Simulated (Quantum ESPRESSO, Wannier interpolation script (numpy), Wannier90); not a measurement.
# MnSe: cost and accuracy of the Hall conductivities, part 2 of 2

Aim: repeat the whole chain for MnSe with tighter settings, and see what each step buys.

Quantum ESPRESSO and Wannier90; PBE, plane waves, spinors with spin–orbit coupling; Wannier interpolation.

So far. Step 7 (Self-consistent run, Quantum ESPRESSO): The run ends ferromagnetic, in the typed pattern. Step 7 (Self-consistent run, Quantum ESPRESSO): Against the run before, the free energy moves by -132 meV an atom.

The database entry behind the starting cell is an old determination (1938), so it need not match the best structure at ambient conditions.

## (9) Sums over the zone

Level of this step: Wannier interpolation of PBE plane-wave DFT on spinors with spin-orbit coupling, PseudoDojo norm-conserving fully relativistic potentials; rigid bands, intrinsic parts; majority spin along the axis (Wannier interpolation script (numpy)).

The same sums are made on Wannier90's model.

Input file berry.in:

```
seed = w
model = wannier90
reduce_mesh = true
fermi_energy = 8.63446
temperature = 300
threads = 4
electrons = 13
moments = 0.000 4.238 -0.000  0.000 0.092 -0.000
meshes = 28 28 28  64 64 64  92 92 92
outer_window = -5.56 19.23
frozen_window = -5.56 11.56
broadening = 0.05
plane = -0.0 -0.5 -0.5  0 1 0  0 0 1
plane_points = 61
node_window = 0.2
node_mesh = 14
```

On the command line:

```
python berry.py berry.in
```

Output:

```text
Wannier interpolation of Berry-phase quantities

 bands 32, functions 20, k-points 64 (4 4 4), neighbours 8
 states in the outer window: 26 to 31; frozen: 17 to 19
 subspace: Omega_I = 22.0380 A^2 [...]; least singular value of the projections 4.59e-10; [...]; share on the trial orbitals 0.9299
 total spread 27.0895 A^2
   n      centre (A)                     spread (A^2)
   1   -0.3106    0.3001   -0.3104     3.2555
   2    0.8579   -0.8530    0.8577     3.2888
   3    0.0002   -0.0004    0.0019     0.8252
   4    0.0004   -0.0003    0.0021     0.8251
   5   -0.0025    0.0022   -0.0028     0.8520
   6   -0.0027    0.0025   -0.0024     0.8517
[...]
sums are averaged over 8 operations of the point group (4 with time reversal)
 Fermi level of the model for 13 electrons at 300 K: 8.6488 eV (+14 meV from the typed one)
 model ready after 11 s

 anomalous Hall conductivity at the Fermi level (S/cm)
   mesh            T = 0: yz          zx          xy    |  T: yz          zx          xy       seconds   points summed
   28   28   28          0.0       -29.3         0.0  |         0.0       -38.6         0.0       9.9     21952
   64   64   64          0.0       -21.1         0.0  |         0.0       -34.7         0.0      11.3     37696
   92   92   92          0.0       -23.4         0.0  |         0.0       -36.1         0.0      33.1    106368
 mesh 28 28 28: spin Hall z:xy x:yz y:zx      10.5      -3.5       9.8; orbital     -83.5     -45.5     -46.9; Nernst   0.000   0.306   0.000
 mesh 64 64 64: spin Hall z:xy x:yz y:zx      16.3      -1.4       5.8; orbital     -84.7     -54.2     -42.8; Nernst   0.000   0.370   0.000
 mesh 92 92 92: spin Hall z:xy x:yz y:zx      15.7      -0.6       6.3; orbital     -85.7     -55.3     -43.4; Nernst   0.000   0.308   0.000
 largest part removed by the averaging on the shifted mesh 28 28 28 (noise of model and mesh): ahc 29, shc 24, ohc 15

 at the Fermi level, T = 300 K: states below 13.000, density of states 0.837 /eV a cell
 anomalous Nernst conductivity yz zx xy (A/(m K)):     0.000     0.308     0.000
 plasma energies xx yy zz (eV):    1.096    1.111    1.096
 spin moment of the model (muB):    0.000    4.947    0.000
 orbital moment about the atoms (muB):   0.0000   0.0193   0.0000
 spin Hall conductivity ((hbar/e) S/cm); rows current, columns field
   x         0.0        0.0        0.0
             0.0        0.0       -0.6
             0.0      -15.7        0.0
   y         0.0        0.0       -6.3
             0.0        0.0        0.0
             6.3        0.0        0.0
   z         0.0       15.7        0.0
             0.6        0.0        0.0
             0.0        0.0        0.0
 orbital (atom-centred) Hall conductivity ((hbar/e) S/cm); rows current, columns field
   x         0.0        0.0        0.0
             0.0        0.0      -55.3
             0.0       85.7        0.0
   y         0.0        0.0       43.4
             0.0        0.0        0.0
           -43.4        0.0        0.0
   z         0.0      -85.7        0.0
            55.3        0.0        0.0
             0.0        0.0        0.0
 Berry curvature dipole D_ab:   0.0018   0.0000   0.0000   0.0000   0.0000   0.0000   0.0000   0.0000  -0.0018

[...]
curvature map on 61 x 61 points: largest |Omega| x y z (A^2)      462.6      207.5      217.5

 touching points of neighbouring bands within 0.2 eV: 1 found (1 s; the search isn't exhaustive)
    k (fractional)              lower band  E-EF (eV)  Chern number
   0.0238   0.0068   0.0369       11       0.088       -1

 done after 67 s
```

It took 68 s on 4 threads of Intel Xeon at 2.70GHz, shared host; peak memory 0.15 GiB.

The model follows the run's bands within 1.5 eV of the Fermi energy to 24 meV r.m.s. and 171 meV at worst, inside the 50 and 400 meV that were set as limits.

On the meshes from coarse to fine the Hall conductivity along the spin axis at 300 K reads -39, -35 and -36 S/cm. The last step changes it by about 4 %.

On the meshes from coarse to fine the spin Hall component y:zx at 300 K reads 10, 6 and 6 (hbar/e) S/cm. The value is small, and the last step changes it by about 0.5.

## (10) Self-consistent run, Quantum ESPRESSO

The chain is run anew with the cutoff, the self-consistent mesh and the Wannier mesh raised together, so their effects aren't told apart.

Starting order: parallel moments, majority spin along (0.00, 1.00, 0.00).

Input file scf.in:

```
&control
  calculation = 'scf', prefix = 'w', outdir = './tmp', pseudo_dir = './pseudo'
/
&system
  ibrav = 0, nat = 2, ntyp = 2
  ecutwfc = 96
  occupations = 'smearing', smearing = 'fd', degauss = 0.003675
  nbnd = 41
  noncolin = .true., lspinorb = .true.
  starting_magnetization(1) = 0.450, angle1(1) = 90.0000, angle2(1) = 90.0000
/
&electrons
  conv_thr = 1e-09, mixing_beta = 0.4, mixing_mode = 'plain', electron_maxstep = 100
/
CELL_PARAMETERS angstrom
 0.00000000 2.91000000 2.91000000
 2.91000000 0.00000000 2.91000000
 2.91000000 2.91000000 0.00000000
ATOMIC_SPECIES
 Mn 1.0 Mn.upf
 Se 1.0 Se.upf
ATOMIC_POSITIONS crystal
 Mn 0.00000000 0.00000000 0.00000000
 Se 0.25000000 0.25000000 0.25000000
K_POINTS automatic
 8 8 8 0 0 0
```

On the command line:

```
OMP_NUM_THREADS=1 mpirun -n 4 pw.x -nk 4 -in scf.in > scf.out
```

Output:

```text
[excerpt: banner, timings and solver notes left out]
[banner, memory and clock lines left out]
     bravais-lattice index     =            0
     lattice parameter (alat)  =       7.7769  a.u.
     unit-cell volume          =     332.5872 (a.u.)^3
     number of atoms/cell      =            2
     number of atomic types    =            2
     number of electrons       =        31.00
[...]
xc contribution           =     -85.17122485 Ry
     ewald contribution        =    -235.51549340 Ry
     total magnetization       =    -0.00     4.92     0.00 Bohr mag/cell
     absolute magnetization    =     4.92 Bohr mag/cell
     convergence has been achieved in  10 iterations
     XML data file, charge density, pseudopotentials, collected wavefunctions
                                        0.00s GPU  (    1034 calls)
                                        0.00s GPU  (    1034 calls)
[key lines of the parts left out:]
!    total energy              =    -460.29581961 Ry
the Fermi energy is     8.6358 ev
```

Wall time 3.7 min (4 MPI ranks).

Read from the output:

| Property | Result |
| --- | --- |
| Fermi energy | 8.636 eV |
| magnetization | 0, 4.92, 0 μB |
| absolute magnetization | 4.92 μB |

The run ends ferromagnetic, in the typed pattern.

Against the run before, the free energy moves by -13 meV an atom.

## (11) Subspace and localisation

Wannier90 is run for this member, with up to 200 localisation steps.

Input file w.win:

```
num_wann = 20
num_bands = 32
exclude_bands = 1-18
dis_win_max = 19.44
dis_froz_max = 11.52
dis_num_iter = 200
dis_conv_tol = 1e-7
dis_mix_ratio = 0.8
num_iter = 200
conv_tol = 1e-6
conv_window = 4
num_print_cycles = 50
guiding_centres = true
spinors = true
spn_formatted = true
write_u_matrices = true
begin projections
f=0.000000,0.000000,0.000000:s;d
f=0.250000,0.250000,0.250000:s;p
end projections
begin unit_cell_cart
ang
 0.00000000 2.91000000 2.91000000
 2.91000000 0.00000000 2.91000000
 2.91000000 2.91000000 0.00000000
end unit_cell_cart
begin atoms_frac
Mn 0.00000000 0.00000000 0.00000000
Se 0.25000000 0.25000000 0.25000000
end atoms_frac
mp_grid = 5 5 5
begin kpoints
 0.0000000000 0.0000000000 0.0000000000
 0.0000000000 0.0000000000 0.2000000000
 0.0000000000 0.0000000000 0.4000000000
 ... (the rest of the uniform mesh)
end kpoints
```

On the command line:

```
OMP_NUM_THREADS=1 mpirun -n 4 wannier90.x w > wannier90.out
```

Output:

```text
[excerpt: banners, tables of k-points and intermediate centres left out]
                                    SYSTEM
                                    ------
                              Lattice Vectors (Ang)
                    a_1     0.000000   2.910000   2.910000
                    a_2     2.910000   0.000000   2.910000
                    a_3     2.910000   2.910000   0.000000
                   Unit Cell Volume:      49.28434  (Ang^3)
                        Reciprocal-Space Vectors (Ang^-1)
                    b_1    -1.079585   1.079585   1.079585
[...]
 All done: wannier90 exiting
```

This step gave:

| Property | Result |
| --- | --- |
| gauge-invariant spread | 24.93 Å² |
| diagonal spread | 0.1907 Å² |
| off-diagonal spread | 7.657 Å² |
| total spread | 32.77 Å² |

Interpolated by postw90 (geninterp) along a path through the zone, the model misses the run's bands near the Fermi energy by 16 meV r.m.s. (177 meV at most).

## (12) Sums over the zone

The same sums are made on Wannier90's model.

Input file berry.in:

```
seed = w
model = wannier90
reduce_mesh = true
fermi_energy = 8.63581
temperature = 300
threads = 4
electrons = 13
moments = -0.000 4.236 0.000  -0.000 0.090 0.000
meshes = 30 30 30  60 60 60  95 95 95
outer_window = -5.56 19.44
frozen_window = -5.56 11.52
broadening = 0.05
plane = -0.0 -0.5 -0.5  0 1 0  0 0 1
plane_points = 61
node_window = 0.2
node_mesh = 14
```

On the command line:

```
python berry.py berry.in
```

Output:

```text
Wannier interpolation of Berry-phase quantities

 bands 32, functions 20, k-points 125 (5 5 5), neighbours 8
 states in the outer window: 28 to 31; frozen: 17 to 19
 subspace: Omega_I = 24.9269 A^2 [...]; least singular value of the projections 3.41e-02; [...]; share on the trial orbitals 0.9689
 total spread 32.7746 A^2
   n      centre (A)                     spread (A^2)
   1    0.0012    0.0000    0.0000     4.4673
   2   -0.0012    0.0000    0.0000     4.4673
   3    0.0000    0.0000    0.0000     0.8030
   4    0.0000    0.0000    0.0000     0.8030
   5    0.0002    0.0000    0.0000     0.9125
   6   -0.0002    0.0000    0.0000     0.9125
[...]
sums are averaged over 8 operations of the point group (4 with time reversal)
 Fermi level of the model for 13 electrons at 300 K: 8.6542 eV (+18 meV from the typed one)
 model ready after 10 s

 anomalous Hall conductivity at the Fermi level (S/cm)
   mesh            T = 0: yz          zx          xy    |  T: yz          zx          xy       seconds   points summed
   30   30   30          0.0       -20.9         0.0  |         0.0       -34.5         0.0       8.7     27000
   60   60   60          0.0       -27.1         0.0  |         0.0       -32.6         0.0      10.7     32750
   95   95   95          0.0       -23.7         0.0  |         0.0       -32.8         0.0      32.4    119375
 mesh 30 30 30: spin Hall z:xy x:yz y:zx       3.6      -0.3      12.1; orbital    -102.6     -32.4     -52.0; Nernst   0.000   0.361   0.000
 mesh 60 60 60: spin Hall z:xy x:yz y:zx       3.6      -0.3      11.3; orbital    -102.9     -32.2     -52.9; Nernst   0.000   0.332   0.000
 mesh 95 95 95: spin Hall z:xy x:yz y:zx       3.6      -0.3      11.3; orbital    -103.2     -32.3     -52.8; Nernst   0.000   0.340   0.000
 largest part removed by the averaging on the shifted mesh 30 30 30 (noise of model and mesh): ahc 1, shc 1, ohc 4

 at the Fermi level, T = 300 K: states below 13.000, density of states 0.834 /eV a cell
 anomalous Nernst conductivity yz zx xy (A/(m K)):     0.000     0.340     0.000
 plasma energies xx yy zz (eV):    1.032    1.051    1.032
 spin moment of the model (muB):    0.000    4.952    0.000
 orbital moment about the atoms (muB):   0.0000   0.0199   0.0000
 spin Hall conductivity ((hbar/e) S/cm); rows current, columns field
   x         0.0        0.0        0.0
             0.0        0.0       -0.3
             0.0       -3.6        0.0
   y         0.0        0.0      -11.3
             0.0        0.0        0.0
            11.3        0.0        0.0
   z         0.0        3.6        0.0
             0.3        0.0        0.0
             0.0        0.0        0.0
 orbital (atom-centred) Hall conductivity ((hbar/e) S/cm); rows current, columns field
   x         0.0        0.0        0.0
             0.0        0.0      -32.3
             0.0      103.2        0.0
   y         0.0        0.0       52.8
             0.0        0.0        0.0
           -52.8        0.0        0.0
   z         0.0     -103.2        0.0
            32.3        0.0        0.0
             0.0        0.0        0.0
 Berry curvature dipole D_ab:   0.0013   0.0000   0.0000   0.0000   0.0000   0.0000   0.0000   0.0000  -0.0013

[...]
curvature map on 61 x 61 points: largest |Omega| x y z (A^2)      182.6      146.1      153.5

 touching points of neighbouring bands within 0.2 eV: 1 found (1 s; the search isn't exhaustive)
    k (fractional)              lower band  E-EF (eV)  Chern number
   0.0244   0.0000   0.0244       11       0.094       -1

 done after 65 s
```

It took 65 s on 4 threads; peak memory 0.21 GiB; 3.8 min of CPU time.

The model follows the run's bands within 1.5 eV of the Fermi energy to 16 meV r.m.s. and 177 meV at worst, inside the 50 and 400 meV that were set as limits.

On the meshes from coarse to fine the Hall conductivity along the spin axis at 300 K reads -34, -33 and -33 S/cm. The last step changes it by under 1 %, so at the Fermi energy the sum has settled for this model.

On the meshes from coarse to fine the spin Hall component y:zx at 300 K reads 12, 11 and 11 (hbar/e) S/cm. The value is small.

## (13) Side by side

```tsv
run	Hall conductivity along the spin axis (S/cm)	spin Hall conductivity ((hbar/e) S/cm)	miss along the path near the Fermi energy, r.m.s. (eV)
979.6 eV, SCF 5×5×5, Wannier 4×4×4	-23	6	0.0189
1115.7 eV, SCF 6×6×6, Wannier 4×4×4	-36	6	0.024
1306.1 eV, SCF 8×8×8, Wannier 5×5×5	-33	11	0.0163
```

The runs together. Anomalous Hall conductivity against shift of the Fermi energy, zero at the neutral filling:

```tsv
shift of the Fermi energy (eV)	979.6 eV, SCF 5×5×5, Wannier 4×4×4 (S/cm)	1115.7 eV, SCF 6×6×6, Wannier 4×4×4 (S/cm)	1306.1 eV, SCF 8×8×8, Wannier 5×5×5 (S/cm)
-1.4	-201	-160	-164
-1.2	-285	-225	-261
-1.0	-365	-297	-404
-0.8	-105	-148	-133
-0.6	9.20	2.50	-8.20
-0.4	17.1	24.2	8.3
-0.2	11.2	2.7	3.5
0.0	-22.9	-36.1	-32.8
0.2	-97.4	-85.2	-97.8
0.4	-114	-113	-124
0.6	-421	-417	-434
0.8	-567	-630	-620
1.0	499	540	546
1.2	77.7	84.0	62.9
1.4	116	131	160
```

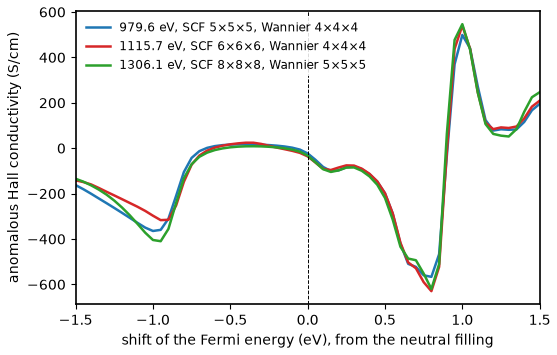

Anomalous Hall conductivity against shift of the Fermi energy.

## (14) What came out

```
Hall conductivity along the spin axis, 979.6 eV, SCF 5×5×5, Wannier 4×4×4  : -23 S/cm
Hall conductivity along the spin axis, 1115.7 eV, SCF 6×6×6, Wannier 4×4×4 : -36 S/cm, in doubt
Hall conductivity along the spin axis, 1306.1 eV, SCF 8×8×8, Wannier 5×5×5 : -33 S/cm
```

What this shows: From the first to the last of the runs compared the Hall conductivity along the spin axis goes from -23 to -33 S/cm; the last two runs agree within 10 %. In doubt for 1115.7 eV, SCF 6×6×6, Wannier 4×4×4: the Hall value (on the coarsest mesh the averaging over the point group removed a part that isn't small against it; a trial orbital is missing at some k-point) and the spin Hall value (on the coarsest mesh the averaging over the point group removed a part that isn't small against it; a trial orbital is missing at some k-point). The spin Hall value goes 6 → 6? → 11 (? marks a value in doubt). The net moment goes 4.93 → 4.93 → 4.92 μB, and the miss along the path 19 → 24 → 16 meV. Only the intrinsic part is computed; wherever there are carriers, scattering adds side-jump and skew parts of either sign. The typed magnetic state was kept; it was not shown to be the lowest, and a real sample may order otherwise.

[Logs and program files are shortened in this print: banners, set-up blocks, solver, clock and traceback lines can be left out without a mark of their own.]

[Logs are printed without paths, hosts, clocks, repeated set-up lines and the standing remarks that a program may print on its own settings, such as how far it seeks lower states.]

[Hosts, paths, dates, database ids (printed as entryN), source tags and the programs' standing remarks are cut or masked in the printed files.]

[Where a cell is said to come from a database of computed structures, the database is the Materials Project.]

[Lattice constants of own cells that a recipe calls measured were typed without a cited source.]

[This study's Quantum ESPRESSO runs used version 7.5.]
